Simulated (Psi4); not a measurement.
# H2S (SMILES S): B3LYP/6-31G(d) (Cartesian functions)

Aim: the energy change on altering one bond length of H2S at B3LYP/6-31G* (Cartesian functions), from 2 runs. Input form: a Python script.

The results are computed with Psi4 1.11.

**Measured values to compare with.**

From NIST CCCBDB, for the gas: dipole moment 0.97 D.

How close the calculation comes is told below.

## (1) Starting point

H2S: 3 atoms, total charge 0, spin state singlet. As SMILES, `S`. The shape is that of a PBE0-D4/def2-TZVP optimisation.

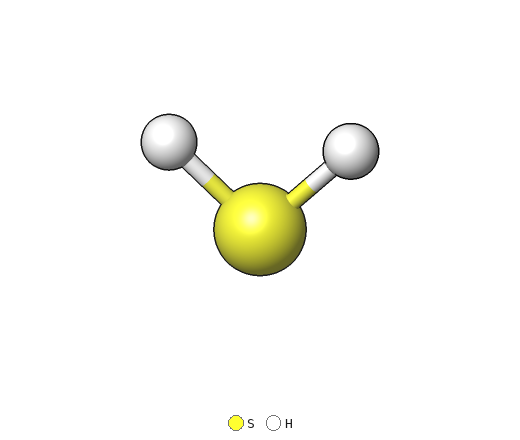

The structure, seen from a chosen angle (sulfur yellow, hydrogen white).

## (2) Energy and gradient at B3LYP/6-31G(d) (Cartesian functions)

h2s.xyz reads:

```xyz
3
H2S
S      0.495500    -0.280600     0.243900
H      0.097900     0.997700     0.162400
H     -0.593400    -0.717100    -0.406300
```

h2s.py reads:

```python
import psi4

psi4.set_memory('1600 MB')
psi4.set_num_threads(1)
psi4.set_output_file('run.log', False)

with open('h2s.xyz') as f:
    atoms = ''.join(f.readlines()[2:])
molecule = psi4.geometry('0 1\n' + atoms + 'symmetry c1\nno_reorient\nno_com')

psi4.set_options({
    'puream': False,
    'e_convergence': 1e-09,
    'd_convergence': 1e-08,
    'scf_type': 'pk',
    'dft_radial_points': 99,
    'dft_spherical_points': 590,
})

e, wfn = psi4.gradient("b3lyp/6-31G*", return_wfn=True)
print('gradient / Eh bohr^-1')
print(e.np.round(6))
print(f'energy = {wfn.energy():.10f} Eh')
for k, v in sorted(psi4.core.scalar_variables().items()):
    print(f'{k:45s} {v:18.10f}')
```

Launch:

```sh
python h2s.py
```

run.log:

```text
[...]
  Running in c1 symmetry.
[...]
  Nuclear repulsion =   12.899079478906824
[...]
  Multiplicity = 1
[...]
  Nalpha       = 9
  Nbeta        = 9
[...]
    Number of basis functions: 23
[...]
   @RKS iter   1:  -399.34016983209256   -1.16250e-01   1.13871e-02 ADIIS/DIIS
[...]
   @RKS iter   8:  -399.38535576627964   -1.13687e-13   3.26289e-09 DIIS
[...]
    Orbital Energies [Eh]
    ---------------------
    Doubly Occupied:
       1A    -88.883547     2A     -7.949608     3A     -5.914247
       4A     -5.911031     5A     -5.903582     6A     -0.750190
       7A     -0.453089     8A     -0.369014     9A     -0.261592
[...]
  @RKS Final Energy:  -399.38535576627964
   => Energetics <=
    Nuclear Repulsion Energy =             12.8990794789068239
    One-Electron Energy =                -576.6414721747626118
    Two-Electron Energy =                 185.6346622493356904
    DFT Exchange-Correlation Energy =     -21.2776253197595686
    Empirical Dispersion Energy =           0.0000000000000000
    VV10 Nonlocal Energy =                  0.0000000000000000
    Total Energy =                       -399.3853557662796447
[...]
 Multipole Moments:
 ------------------------------------------------------------------------------------
     Multipole            Electronic (a.u.)      Nuclear  (a.u.)        Total (a.u.)
 ------------------------------------------------------------------------------------
 L = 1.  Multiply by 2.5417464519 to convert [e a0] to [Debye]
 Dipole X            :        -14.4953809           14.0453894           -0.4499915
 Dipole Y            :          8.2087198           -7.9538573            0.2548625
 Dipole Z            :         -7.1350587            6.9135630           -0.2214957
 Magnitude           :                                                    0.5625901
[...]
  -Total Gradient:
     Atom            X                  Y                   Z
    ------   -----------------  -----------------  -----------------
       1       -0.004007589631     0.002303630800    -0.001968953056
       2        0.000701502344    -0.004418701372    -0.000090815754
       3        0.003305944245     0.002115148778     0.002059698097
[...]
```

On the terminal:

```text
gradient / Eh bohr^-1
[[-4.008e-03  2.304e-03 -1.969e-03]
 [ 7.020e-04 -4.419e-03 -9.100e-05]
 [ 3.306e-03  2.115e-03  2.060e-03]]
energy = -399.3853557663 Eh
CURRENT ENERGY                                   -399.3853557663
CURRENT REFERENCE ENERGY                         -399.3853557663
DD SOLVATION ENERGY                                 0.0000000000
DFT FUNCTIONAL TOTAL ENERGY                      -399.3853557663
DFT TOTAL ENERGY                                 -399.3853557663
DFT VV10 ENERGY                                     0.0000000000
DFT XC ENERGY                                     -21.2776253198
GRID ELECTRONS ALPHA                                9.0000000133
GRID ELECTRONS BETA                                 9.0000000133
GRID ELECTRONS TOTAL                               18.0000000267
NUCLEAR REPULSION ENERGY                           12.8990794789
ONE-ELECTRON ENERGY                              -576.6414721748
PCM POLARIZATION ENERGY                             0.0000000000
PE ENERGY                                           0.0000000000
SCF ITERATION ENERGY                             -399.3853557663
SCF ITERATIONS                                      8.0000000000
SCF TOTAL ENERGY                                 -399.3853557663
TWO-ELECTRON ENERGY                               185.6346622493
XC GRID RADIAL POINTS                              99.0000000000
XC GRID SPHERICAL POINTS                          590.0000000000
XC GRID TOTAL POINTS                           166889.0000000000
```

Run time: 5.1 s. Hardware: 1 thread of AMD EPYC 7R43 (Zen 3), shared host; peak memory 0.31 GiB.

## (3) The distorted shape, same level

h2s.py reads:

```python
import psi4

psi4.set_memory(1600000000)
psi4.set_num_threads(1)
psi4.set_output_file('run.log', False)

m = psi4.geometry("""
0 1
S      0.822132    -0.149665     0.438938
H      0.424532     1.128635     0.357438
H     -0.593400    -0.717100    -0.406300
symmetry c1
""")

options = {'basis': '6-31G*', 'puream': False, 'e_convergence': 1e-09, 'd_convergence': 1e-08, 'scf_type': 'pk', 'dft_radial_points': 99, 'dft_spherical_points': 590}
psi4.set_options(options)

energy_value, wavefunction = psi4.gradient('b3lyp', return_wfn=True)
psi4.oeprop(wavefunction, 'QUADRUPOLE', 'WIBERG_LOWDIN_INDICES', 'DIPOLE', title='B3LYP')
print('gradient / Eh bohr^-1')
print(energy_value.np.round(6))
print(f'energy = {wavefunction.energy():.10f} Eh')
for k, v in sorted(psi4.core.scalar_variables().items()):
    print(f'{k:45s} {v:18.10f}')
```

Launch:

```sh
python h2s.py
```

run.log:

```text
[...]
  Running in c1 symmetry.
[...]
  Nuclear repulsion =   11.404936181767493
[...]
  Multiplicity = 1
[...]
  Nalpha       = 9
  Nbeta        = 9
[...]
    Number of basis functions: 23
[...]
   @RKS iter   1:  -399.28046588867591   -2.05778e-01   1.27988e-02 ADIIS/DIIS
[...]
   @RKS iter   9:  -399.34584988111214   -2.33058e-12   8.59657e-09 DIIS
[...]
    Orbital Energies [Eh]
    ---------------------
    Doubly Occupied:
       1A    -88.903908     2A     -7.964384     3A     -5.929636
       4A     -5.926564     5A     -5.918017     6A     -0.726577
       7A     -0.420044     8A     -0.357872     9A     -0.262035
[...]
  @RKS Final Energy:  -399.34584988111214
   => Energetics <=
    Nuclear Repulsion Energy =             11.4049361817674928
    One-Electron Energy =                -573.5997637173637713
    Two-Electron Energy =                 184.0509164414033023
    DFT Exchange-Correlation Energy =     -21.2019387869192641
    Empirical Dispersion Energy =           0.0000000000000000
    VV10 Nonlocal Energy =                  0.0000000000000000
    Total Energy =                       -399.3458498811122013
[...]
  -Total Gradient:
     Atom            X                  Y                   Z
    ------   -----------------  -----------------  -----------------
       1        0.068222199871     0.030782014540     0.000000000000
       2        0.003123102199    -0.004797287706     0.000000000000
       3       -0.071345264183    -0.025984629805     0.000000000000
[...]
 Multipole Moments:
 ------------------------------------------------------------------------------------
     Multipole            Electronic (a.u.)      Nuclear  (a.u.)        Total (a.u.)
 ------------------------------------------------------------------------------------
 L = 1.  Multiply by 2.5417464519 to convert [e a0] to [Debye]
 Dipole X            :          1.3796648           -1.7931304           -0.4134655
 Dipole Y            :         -0.3341144            0.6291489            0.2950344
 Dipole Z            :         -0.0000000           -0.0000000           -0.0000000
 Magnitude           :                                                    0.5079361
 L = 2.  Multiply by 1.3450342976 to convert [e a0^2] to [Debye ang]
 Quadrupole XX       :        -19.2235228            9.5890333           -9.6344894
 Quadrupole XY       :         -1.3812210            1.8036218            0.4224008
[...]
```

On the terminal:

```text
gradient / Eh bohr^-1
[[ 0.068222  0.030782  0.      ]
 [ 0.003123 -0.004797  0.      ]
 [-0.071345 -0.025985  0.      ]]
energy = -399.3458498811 Eh
CURRENT ENERGY                                   -399.3458498811
CURRENT REFERENCE ENERGY                         -399.3458498811
DD SOLVATION ENERGY                                 0.0000000000
DFT FUNCTIONAL TOTAL ENERGY                      -399.3458498811
DFT TOTAL ENERGY                                 -399.3458498811
DFT VV10 ENERGY                                     0.0000000000
DFT XC ENERGY                                     -21.2019387869
GRID ELECTRONS ALPHA                                9.0000000170
GRID ELECTRONS BETA                                 9.0000000170
GRID ELECTRONS TOTAL                               18.0000000340
NUCLEAR REPULSION ENERGY                           11.4049361818
ONE-ELECTRON ENERGY                              -573.5997637174
PCM POLARIZATION ENERGY                             0.0000000000
PE ENERGY                                           0.0000000000
SCF ITERATION ENERGY                             -399.3458498811
SCF ITERATIONS                                      9.0000000000
SCF TOTAL ENERGY                                 -399.3458498811
TWO-ELECTRON ENERGY                               184.0509164414
XC GRID RADIAL POINTS                              99.0000000000
XC GRID SPHERICAL POINTS                          590.0000000000
XC GRID TOTAL POINTS                           167074.0000000000
```

It took 5.4 s on 1 thread of AMD EPYC 7R43 (Zen 3), shared host; peak memory 0.3 GiB.

## (4) Results

At B3LYP/6-31G* (Cartesian functions):

```
                                                         quantity          value
                                        first shape: total energy  -399.38536 Eh
                                       first shape: dipole moment         1.43 D
                                         first shape: HOMO energy       -7.12 eV
                                         first shape: LUMO energy        0.57 eV
                                       first shape: HOMO–LUMO gap        7.69 eV
                            first shape: largest force on an atom     0.258 eV/Å
                                    distorted shape: total energy  -399.34585 Eh
                                   distorted shape: dipole moment         1.29 D
                                     distorted shape: HOMO energy       -7.13 eV
                                     distorted shape: LUMO energy       -1.86 eV
                                   distorted shape: HOMO–LUMO gap        5.27 eV
                        distorted shape: largest force on an atom     3.904 eV/Å
energy change with the S1–H3 bond stretched from 1.341 to 1.744 Å       1.075 eV
```

In words: With the S1–H3 bond stretched from 1.341 to 1.744 Å the energy rises by 1.08 eV (104 kJ/mol). The first shape isn't relaxed at this level, so the change isn't measured from a minimum. The largest force (first shape) is 0.26 eV/Å: the shape isn't a stationary point for this species at this level. Experiment gives 0.97 D for the dipole moment (NIST CCCBDB), so the computed value is 0.46 D (47 %) too high.
